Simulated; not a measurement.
# V_C (site 1) in SiC (P6_3mc), charge −2

One charge state (−2) of a vacancy in SiC (P6_3mc), run in a cell of 108 host atoms with 1 C taken out.

Calculated with an electronic-structure code; plane-wave PAW DFT, r2SCAN; relaxation and single points of a defect supercell at fixed charge in a uniform background.

**1. Set-up**

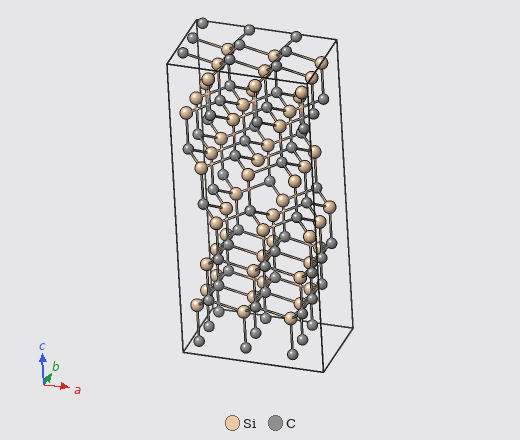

The cell as given, slightly off an axis (silicon light orange, carbon grey). Bonds to atoms that aren't drawn are left out. Some periodic images of atoms are drawn too.

The cell holds 107 atoms: 54 Si and 53 C. Cell: a = 8.959 Å, b = 8.959 Å, c = 14.655 Å, α = 90.0°, β = 90.0°, γ = 120.0°. It derives from SiC (space group P6_3mc). Nearest the centre at fractional (0.556, 0.444, 0.542): Si88 at 1.83 Å, Si53 at 1.83 Å, Si100 at 1.83 Å, Si51 at 1.83 Å, C47 at 2.99 Å, C94 at 2.99 Å, C11 at 2.99 Å, C106 at 2.99 Å. The cell carries charge −2.

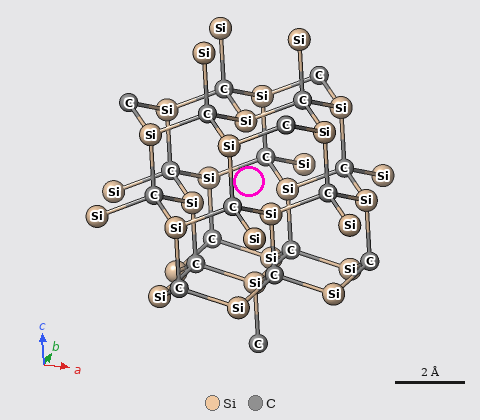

The atoms within 5 Å of the centre. A ring marks the centre wherever it is empty.

The host's dielectric constants go in as inputs: (7.09, 7.09, 7.35) for the electrons alone, (10.43, 10.43, 10.95) with the ions, computed on the host (DFPT, PBEsol, on the r2SCAN cell), and a cell off the functional's own equilibrium shifts the ionic part.

The relaxed host is scaled by −3.0 % along all axes; the dielectric constants are those of the unstrained host.

The cell's shortest repeat is 9.0 Å.

**2. Relaxation, r2SCAN**

Each atom starts 0.05 Å or so off its site in a random direction: a symmetric start keeps its symmetry, and would miss off-centre moves and Jahn–Teller distortions. Forces are taken at one point at (¼, ¼, ¼). The cell holds 2 electrons more than the neutral one, with a uniform background that keeps it neutral on the whole.

Input file qm2.relax/input.yaml:

```yaml
crystal:
  lattice:
    - [2.98630503, 0.0, 0.0]
    - [-1.49315251, 2.58621602, 0.0]
    - [0.0, 0.0, 14.65462847]
  atoms:
    - { symbol: Si, position: [0.33333333, 0.66666667, 0.8329854] }
    - { symbol: Si, position: [0.66666667, 0.33333333, 0.3329854] }
    - { symbol: Si, position: [0.66666667, 0.33333333, 0.66650102] }
    - { symbol: Si, position: [0.33333333, 0.66666667, 0.16650102] }
    - { symbol: Si, position: [0.0, 0.0, 0.49972248] }
    - { symbol: Si, position: [0.0, 0.0, 0.99972248] }
    - { symbol: C, position: [0.0, 0.0, 0.87436694] }
    - { symbol: C, position: [0.0, 0.0, 0.37436694] }
    - { symbol: C, position: [0.33333333, 0.66666667, 0.70799668] }
    - { symbol: C, position: [0.66666667, 0.33333333, 0.20799668] }
    - { symbol: C, position: [0.66666667, 0.33333333, 0.54152848] }
    - { symbol: C, position: [0.33333333, 0.66666667, 0.04152848] }
  supercell: [3, 3, 1]
  defects: [{ vacancy: 58 }]
total_charge: -2
basis:
  ecutwfc: 500
  xc_grid: 2
hamiltonian:
  xc: r2scan
  pseudopotentials: { kind: paw, paw: { folder: soft_1 } }
kpoints:
  mp_grid: { grid: [1, 1, 1], shift: [0.25, 0.25, 0.25] }
scf:
  occupations: { method: fixed }
  max_iter: 100
output:
  forces: true
  charged_corrections:
    epsilon: [7.09, 7.09, 7.35]
    static_epsilon: [10.43, 10.43, 10.95]
relax:
  f_tol: 0.02
  max_steps: 80
  random_displacement: { amplitude: 0.05, seed: 5886 }
checkpoint:
  write: "../qm2.relax.run"
  compress: false
  write_wavefunctions: true
  write_every: 100000
```

The run is started by

```
$ dft run input.yaml --threads 8 --pin off --max-ram 15073MiB --backend cpu --events-out ev --progress --plain --runs-dir out
```

Numbers of over 12 decimals in the logs are rounded to 6 here.

Log:

```text
[... repeated set-up lines and file paths are left out, and long positions are rounded to six places ...]
Engine: dft, aarch64-unknown-linux-gnu
Pseudopotentials: kind: paw
Pseudopotential: Si, paw, valence charge 4, recommended cutoff 500 eV (meta_gga), soft_1/Si.paw
Pseudopotential: C, paw, valence charge 4, recommended cutoff 500 eV (meta_gga), soft_1/C.paw
Functional definition: r2SCAN
  parameter k0 = 0.174
  parameter k1 = 0.065
  parameter a1 = 4.9479
  exchange = r2scan_x(k0 = k0, k1 = k1, a1 = a1)
  correlation = r2scan_c
Crystal: 107 atoms, lattice volume = 1018.630 Å³
Basis set: ecut = 500 eV, 25889 PW (Γ), exchange–correlation on 144×144×216 points (8 copies of the dense FFT grid, shifted against one another)
Bands: 322, of which v1, the nominal top of the filled ones, is band 215 counted from 1 (214 counted from 0)
Symmetry: 1 space group operations
k-points: 1
Non-local potential: Si, projectors of the file, l = 0: 2, l = 1: 2, l = 2: 1
Non-local potential: C, projectors of the file, l = 0: 2, l = 1: 2, l = 2: 1
PAW form: soft (Blöchl's): semilocal exchange-correlation on the pseudo side does not see the compensation charge
PAW frozen core: Si, regenerated for the run's functional (the file was generated under x = pbe(κ = 0.804, μ = 0.219515), c = pbe(β = 0.066725))
PAW frozen core: C, regenerated for the run's functional (the file was generated under x = pbe(κ = 0.804, μ = 0.219515), c = pbe(β = 0.066725))
PAW one-centre angular grid: Si, 302 points (default); XC on 160 Gauss nodes
PAW one-centre angular grid: C, 302 points (default); XC on 219 of its mesh's 2255 points in the sphere
Initial density: superposition of atomic densities (chi_scale 0.1, normalization cell, long waves kept (reshape's long-wave potential 0.13 eV rms))
Initial wavefunctions: pseudopotential atomic-orbital guess
Functional: x = r2scan, c = r2scan; τ floored in thin density (d = 2e-4 eV/Å³)
SCF iter   1: F=—  HF=-47906.238603 eV  |F-HF|=—  |Δ(HF+E_count)|=         —  Δρ=1.47e-1  dr2=2.59e2  dr2_τ=3.29e1  ethr=3.10e-3  ⟨swp⟩=5.0  Hψ=1106  notcnv=0  defer=103
preconditioner: auto → Resta (q_TF=auto, 2.363 Å⁻¹)  ε∞=3.8  [insulator: Δε(μ)=0.123 eV  Ē_g=14.438 eV  n_scr=244 (ndim 8)  ℏωp=24.1 eV  f_vac=0.000  ε∞_Penn≈3.8]
SCF iter   2: F=—  HF=-47841.350348 eV  |F-HF|=—  |Δ(HF+E_count)|=    6.49e1  Δρ=5.39e-2  dr2=3.22e1  dr2_τ=2.88e0  ethr=3.10e-3  ⟨swp⟩=3.0  Hψ=684  notcnv=0  defer=103
SCF iter   3: F=—  HF=-47843.780414 eV  |F-HF|=—  |Δ(HF+E_count)|=    2.43e0  Δρ=2.31e-2  dr2=1.89e1  dr2_τ=1.46e-1  ethr=3.10e-3  ⟨swp⟩=3.0  Hψ=522  notcnv=0  defer=102
SCF iter   4: F=—  HF=-47841.938899 eV  |F-HF|=—  |Δ(HF+E_count)|=    1.84e0  Δρ=1.32e-2  dr2=1.52e0  dr2_τ=4.62e-2  ethr=3.10e-3  ⟨swp⟩=3.0  Hψ=342  notcnv=0  defer=103
SCF iter   5: F=—  HF=-47842.549443 eV  |F-HF|=—  |Δ(HF+E_count)|=   6.11e-1  Δρ=9.32e-3  dr2=1.17e1  dr2_τ=2.41e-2  ethr=3.53e-4  ⟨swp⟩=4.0  Hψ=612  notcnv=0  defer=105  recentre
SCF iter   6: F=—  HF=-47842.139972 eV  |F-HF|=—  |Δ(HF+E_count)|=   4.09e-1  Δρ=4.93e-3  dr2=4.92e-1  dr2_τ=3.15e-3  ethr=3.53e-4  ⟨swp⟩=3.0  Hψ=331  notcnv=0  defer=105
SCF iter   7: F=—  HF=-47842.143989 eV  |F-HF|=—  |Δ(HF+E_count)|=   4.02e-3  Δρ=1.35e-3  dr2=7.42e-2  dr2_τ=2.70e-4  ethr=1.14e-4  ⟨swp⟩=2.0  Hψ=332  notcnv=0  defer=105
SCF iter   8: F=—  HF=-47842.142422 eV  |F-HF|=—  |Δ(HF+E_count)|=   1.57e-3  Δρ=8.25e-4  dr2=7.24e-2  dr2_τ=1.06e-4  ethr=1.73e-5  ⟨swp⟩=3.0  Hψ=226  notcnv=0  defer=105
SCF iter   9: F=—  HF=-47842.139648 eV  |F-HF|=—  |Δ(HF+E_count)|=   2.77e-3  Δρ=6.24e-4  dr2=1.62e-2  dr2_τ=9.67e-5  ethr=1.68e-5  ⟨swp⟩=2.0  Hψ=225  notcnv=0  defer=105
SCF iter  10: F=—  HF=-47842.138802 eV  |F-HF|=—  |Δ(HF+E_count)|=   8.47e-4  Δρ=2.23e-4  dr2=2.28e-3  dr2_τ=9.55e-6  ethr=3.78e-6  ⟨swp⟩=2.0  Hψ=355  notcnv=0  defer=105
SCF iter  11: F=—  HF=-47842.138929 eV  |F-HF|=—  |Δ(HF+E_count)|=   1.27e-4  Δρ=1.29e-4  dr2=1.23e-3  dr2_τ=5.67e-6  ethr=5.31e-7  ⟨swp⟩=3.0  Hψ=459  notcnv=0  defer=103
SCF iter  12: F=—  HF=-47842.138902 eV  |F-HF|=—  |Δ(HF+E_count)|=   2.75e-5  Δρ=7.39e-5  dr2=4.33e-4  dr2_τ=4.15e-7  ethr=2.87e-7  ⟨swp⟩=1.0  Hψ=221  notcnv=0  defer=103
SCF iter  13: F=—  HF=-47842.138887 eV  |F-HF|=—  |Δ(HF+E_count)|=   1.44e-5  Δρ=1.90e-5  dr2=1.65e-5  dr2_τ=9.24e-8  ethr=1.01e-7  ⟨swp⟩=2.0  Hψ=223  notcnv=0  defer=103
SCF iter  14: F=-47842.138885 eV  HF=-47842.138887 eV  |F-HF|=1.84e-6  |Δ(HF+E_count)|=   1.97e-7  Δρ=6.26e-6  dr2=2.25e-6  dr2_τ=9.81e-9  ethr=2.33e-9  ⟨swp⟩=4.0  Hψ=859  notcnv=0
SCF 1 converged in 14 iterations: F = -47842.138885 eV  dr2 = 2.25e-6
  greatest PAW one-centre occupation: 0.685 electrons in one spin orbital (limit 2), on the C atom at site 69 (counted from 0), in its partial waves of l = 0
relax step   1: F+E_penalty+E_count = -47842.13888523 eV  Δ(F+E_penalty+E_count) = +0.000e0 eV  max|allowed force component| = 2.558e0 eV/Å  Δτ_max = 0.0000 Å  (14 SCF iters, dr2 threshold 1.00e-5 eV, accepted)
[... the SCF cycles and remarks between the steps are left out from here to the last step ...]
relax step   2: F+E_penalty+E_count = -47846.02421050 eV  Δ(F+E_penalty+E_count) = -3.885e0 eV  max|allowed force component| = 1.952e0 eV/Å  Δτ_max = 0.1743 Å  (8 SCF iters, dr2 threshold 1.00e-4 eV, accepted)
relax step   3: F+E_penalty+E_count = -47847.80710489 eV  Δ(F+E_penalty+E_count) = -1.783e0 eV  max|allowed force component| = 5.168e-1 eV/Å  Δτ_max = 0.1950 Å  (6 SCF iters, dr2 threshold 1.00e-4 eV, accepted)
relax step   4: F+E_penalty+E_count = -47847.90444095 eV  Δ(F+E_penalty+E_count) = -9.734e-2 eV  max|allowed force component| = 1.891e-1 eV/Å  Δτ_max = 0.0508 Å  (5 SCF iters, dr2 threshold 1.87e-5 eV, accepted)
relax step   5: F+E_penalty+E_count = -47847.91780461 eV  Δ(F+E_penalty+E_count) = -1.336e-2 eV  max|allowed force component| = 6.841e-2 eV/Å  Δτ_max = 0.0178 Å  (5 SCF iters, dr2 threshold 2.51e-6 eV, accepted)
relax step   6: F+E_penalty+E_count = -47847.92108077 eV  Δ(F+E_penalty+E_count) = -3.276e-3 eV  max|allowed force component| = 6.773e-2 eV/Å  Δτ_max = 0.0099 Å  (5 SCF iters, dr2 threshold 6.12e-7 eV, accepted)
relax step   7: F+E_penalty+E_count = -47847.91126418 eV  Δ(F+E_penalty+E_count) = +9.817e-3 eV  max|allowed force component| = 3.830e-1 eV/Å  Δτ_max = 0.0472 Å  (6 SCF iters, dr2 threshold 6.00e-7 eV, rejected (line search))
relax step   8: F+E_penalty+E_count = -47847.92328285 eV  Δ(F+E_penalty+E_count) = -2.202e-3 eV  max|allowed force component| = 4.008e-2 eV/Å  Δτ_max = 0.0172 Å  (6 SCF iters, accepted)
relax step   9: F+E_penalty+E_count = -47847.88618229 eV  Δ(F+E_penalty+E_count) = +3.710e-2 eV  max|allowed force component| = 5.606e-1 eV/Å  Δτ_max = 0.0717 Å  (6 SCF iters, dr2 threshold 5.62e-7 eV, rejected (line search))
relax step  10: F+E_penalty+E_count = -47847.92370860 eV  Δ(F+E_penalty+E_count) = -4.258e-4 eV  max|allowed force component| = 4.248e-2 eV/Å  Δτ_max = 0.0196 Å  (7 SCF iters, accepted)
relax step  11: F+E_penalty+E_count = -47847.92397862 eV  Δ(F+E_penalty+E_count) = -2.700e-4 eV  max|allowed force component| = 1.137e-2 eV/Å  Δτ_max = 0.0067 Å  (4 SCF iters, dr2 threshold 6.32e-7 eV, accepted)
iter 1 solved again at ethr=1.10e-10 eV; its pass at ethr=3.10e-3 eV (dr2=4.71e-7 eV) is discarded
SCF iter   1: F=—  HF=-47847.923978 eV  |F-HF|=—  |Δ(HF+E_count)|=         —  Δρ=8.07e-6  dr2=4.71e-7  dr2_τ=2.47e-8  ethr=1.10e-10  ⟨swp⟩=1.0  Hψ=726  notcnv=0  defer=102
SCF iter   2: F=—  HF=-47847.923979 eV  |F-HF|=—  |Δ(HF+E_count)|=   1.29e-7  Δρ=4.84e-6  dr2=1.53e-7  dr2_τ=3.13e-9  ethr=1.10e-10  ⟨swp⟩=2.0  Hψ=223  notcnv=0  defer=102
SCF iter   3: F=-47847.923979 eV  HF=-47847.923979 eV  |F-HF|=3.83e-9  |Δ(HF+E_count)|=   1.02e-7  Δρ=1.08e-6  dr2=1.52e-8  dr2_τ=1.62e-9  ethr=2.33e-11  ⟨swp⟩=5.0  Hψ=920  notcnv=0
SCF 12 converged in 3 iterations: F = -47847.923979 eV  dr2 = 1.52e-8
relax step  12: F+E_penalty+E_count = -47847.92397872 eV  Δ(F+E_penalty+E_count) = -9.624e-8 eV  max|allowed force component| = 1.142e-2 eV/Å  Δτ_max = 0.0000 Å  (3 SCF iters, accepted)
NSCF: frozen V_eff on 1 k-points
the band table was solved once a step of the walk had ended and its energy, with any forces and stress, was formed, with the checks that follow a solve (1717 applications of the Hamiltonian). They found nothing against the state; [...]
iter 1 solved again at ethr=3.55e-12 eV; its pass at ethr=3.10e-3 eV (dr2=1.52e-8 eV) is discarded
SCF iter   1: F=—  HF=-47847.923979 eV  |F-HF|=—  |Δ(HF+E_count)|=         —  Δρ=1.08e-6  dr2=1.52e-8  dr2_τ=1.63e-9  ethr=3.55e-12  ⟨swp⟩=1.0  Hψ=896  notcnv=0
SCF iter   2: F=-47847.923979 eV  HF=-47847.923979 eV  |F-HF|=1.70e-9  |Δ(HF+E_count)|=   1.06e-9  Δρ=5.60e-7  dr2=2.56e-9  dr2_τ=1.20e-10  ethr=3.54e-12  ⟨swp⟩=4.0  Hψ=707  notcnv=0
SCF 13 converged in 2 iterations: F = -47847.923979 eV  dr2 = 2.56e-9
NSCF: frozen V_eff on 1 k-points
the band table was solved once a step of the walk had ended and its energy, with any forces and stress, was formed, with the checks that follow a solve (1046 applications of the Hamiltonian). They found nothing against the state; [...]
SCF converged after 2 iterations
Free energy (F): -47847.923979 eV
Harris-Foulkes:  -47847.923979 eV  (|F-HF|=1.70e-9)
Internal energy: -47847.923979 eV  (E = F + TS)
E sigma→0 (E₀):  -47847.923979 eV
Fermi energy:    12.335863 eV
--- Per-component energies (eV) ---
  E_band       = 1757.688469
  E_kinetic    = 7417.666817
  E_local      = -4786.626445  (includes V_loc(G=0)·N_el)
  E_nonlocal   = 2420.832772
  E_hartree    = 1689.127232
  E_xc         = -5541.588203
  E_vxc        = -6450.976684  (∫ρ·V_xc dr)
  E_paw        = -33395.452133  (= ΣΔE_a)
  E_vpaw       = -520.517513  (= ΣTr[D̂ρ^β])
  E_aug_tail   = 0.000773  (compensation charges beyond the density's cutoff)
  E_vtau       = 299.054246  (kinetic-family band-sum trace: ∫τ·v_τ [+ j·A + Jᵃ·Aᵃ] dr)
  E_ewald      = -15646.444389
  E_core_change = -5.440403  (= ΣΔE_core)
  E_smearing   = -0.000000  (= −TS)
  E_closure    = 0.000000  (closes the sum)
  E_deformation_potential = -39.382561  (in the stress; not in F)
  Σ components = -47847.923979   (vs F -47847.923979, Δ=0.00e0)
--- Forces (eV/Å), atoms counted from 1 ---
  atom   1  Si    -0.00079785     0.00101423    -0.00063896
  atom   2  Si     0.00130320     0.00052130     0.00108260
  [... 8 atoms left out ...]
  atom  11  C     -0.00295619     0.00000262    -0.00296173
  [... 11 atoms left out ...]
  atom  23  C     -0.00147130     0.00050803    -0.00094011
  [... 23 atoms left out ...]
  atom  47  C      0.00278847     0.00127993    -0.00090737
  [... 3 atoms left out ...]
  atom  51  Si    -0.01138474     0.00840172    -0.00309681
  [... 1 atom left out ...]
  atom  53  Si    -0.00649358    -0.01013176     0.00569111
  [... 16 atoms left out ...]
  atom  70  C      0.00116224     0.00237231    -0.00006626
  [... 17 atoms left out ...]
  atom  88  Si     0.00567996    -0.00110401    -0.00309834
  [... 5 atoms left out ...]
  atom  94  C      0.00351241     0.00027693     0.00126693
  [... 5 atoms left out ...]
  atom 100  Si     0.00432270     0.00467777     0.00427599
  [... 5 atoms left out ...]
  atom 106  C     -0.00046421     0.00423223    -0.00105128
  [... 1 atom left out ...]
  max |Σ_I F_I| component: 2.50e-2 eV/Å
--- Charged-cell corrections in eV (Makov–Payne, q = -2.000 e, ε = [10.430, 10.430, 10.950]) ---
  F (periodic)     = -47847.923979  (uncorrected; the corrections below are reported, never added to it)
  E_corr1          = +0.686692  (monopole, q²α_M/2ε̄L, of the cell on which ε is isotropic)
  F Makov-Payne    = -47847.237287  (F + E_corr1; no measured alignment; for a localised charge, not one spread in a band: unchecked)
  no potential alignment in this run, which stands beside a crystal: run the host's input off dft write-host-input, and read the two finished runs by dft place-levels (neither reads a slab, a wire or a sheet, whose cell leaves a vacuum)
--- Band table (eV) ---
  k-point 0: bands = ["-6.1138", "-5.6909", "-5.6082", "-5.5636", [... 314 left out ...] "19.8736", "19.9048", "19.9402", "19.9642"]
--- Relaxed structure (12 steps of the walk, 10 accepted, 0 SCFs on fresh bases) ---
  F+E_penalty+E_count = -47847.92397872 eV   max|allowed force component| = 1.142e-2 eV/Å
  atoms:
    - { symbol: Si, position: [0.111551, 0.222490, 0.831697] }
    - { symbol: Si, position: [0.224403, 0.113034, 0.335663] }
    [... 8 atoms left out ...]
    - { symbol: C, position: [0.217334, 0.104225, 0.541182] }
    [... 11 atoms left out ...]
    - { symbol: C, position: [0.221970, 0.442231, 0.540805] }
    [... 23 atoms left out ...]
    - { symbol: C, position: [0.557234, 0.114805, 0.539448] }
    [... 3 atoms left out ...]
    - { symbol: Si, position: [0.544466, 0.457014, 0.645977] }
    [... 1 atom left out ...]
    - { symbol: Si, position: [0.351669, 0.333125, 0.511835] }
    [... 16 atoms left out ...]
    - { symbol: C, position: [0.558018, 0.777537, 0.540700] }
    [... 17 atoms left out ...]
    - { symbol: Si, position: [0.657085, 0.345103, 0.495335] }
    [... 5 atoms left out ...]
    - { symbol: C, position: [0.886263, 0.443150, 0.539647] }
    [... 5 atoms left out ...]
    - { symbol: Si, position: [0.666894, 0.646343, 0.512321] }
    [... 5 atoms left out ...]
    - { symbol: C, position: [0.895833, 0.782495, 0.541190] }
    [... 1 atom left out ...]
```

Run time: 2.2 min. Hardware: 8 threads of Arm Neoverse V2, shared host; peak memory 2.8 GiB; 17 min of CPU time.

Step by step:

```csv
step,energy less that of the first step (eV),largest force component (eV/Å)
1,0.0000,2.5578
2,-3.8853,1.9523
3,-5.6682,0.5168
4,-5.7656,0.1891
5,-5.7789,0.0684
6,-5.7822,0.0677
7,-5.7724,0.3830
8,-5.7844,0.0401
9,-5.7473,0.5606
10,-5.7848,0.0425
11,-5.7851,0.0114
12,-5.7851,0.0114
```

Relaxation steps 7, 9 were tried and not accepted.

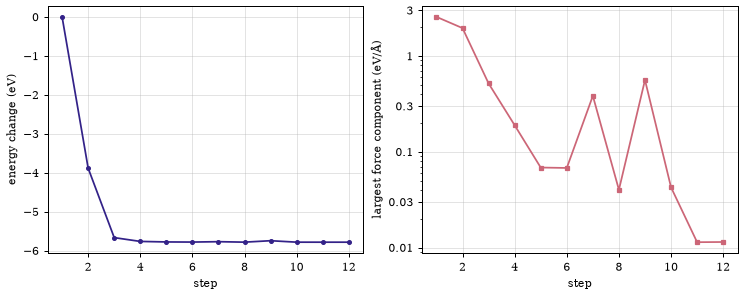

Energy and largest force along the relaxation.

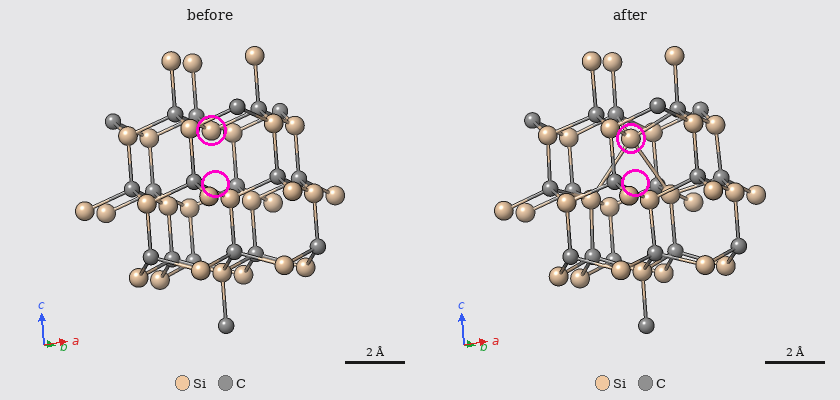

Before and after: the atoms that start within 5 Å of the centre. Si51, which moves most, is ringed if it is among them. A ring with no atom in it marks the empty centre.

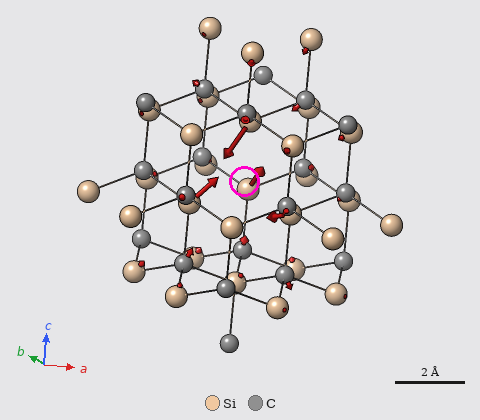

Displacements in the relaxation from the typed sites near the centre, exaggerated, the mean shift taken out; the longest in the cell stands for 0.35 Å. A ring marks the centre wherever it is empty.

The atoms that moved most (Å, from the sites as typed, ahead of the random displacement, the mean shift of all atoms taken out):

```csv
atom,dx,dy,dz,length
Si51,-0.158,0.098,-0.296,0.350
Si100,0.091,-0.157,0.189,0.262
Si53,0.163,-0.001,0.182,0.244
Si88,-0.141,0.092,-0.060,0.178
C103,0.010,-0.036,0.082,0.090
C45,-0.011,0.062,-0.061,0.087
C56,0.034,0.007,0.078,0.086
C92,-0.057,-0.020,-0.055,0.082
```

The largest force component ends at 0.0114 eV/Å, within the tolerance of 0.02 eV/Å. The energy fell by 5.79 eV, counted from the randomly displaced start.

The atoms nearest to the centre after the run:

```csv
atom,distance (Å)
Si51,1.542
Si100,1.627
Si53,1.643
Si88,1.699
C45,2.898
C92,2.905
C103,2.912
C56,2.916
C47,2.961
C94,2.969
C70,2.973
```

Among the atoms that came to bonding distance: Si53–Si51 2.48 Å (from 2.99); Si100–Si51 2.46 Å (from 2.99).

(Part 1 of 2 ends here.)

[Logs are printed without paths, hosts, clocks, repeated set-up lines and the standing remarks that a program may print on its own settings, such as how far it seeks lower states.]

[Hosts, paths, dates, database ids (printed as entryN), source tags and the programs' standing remarks are cut or masked in the printed files.]

[A defect's name tells the site on which it was built; relaxed atoms can leave that site.]

[For some hosts the program warned that the k-mesh of the response run may be too coarse for force constants and the static dielectric constant; such warnings are not shown here.]
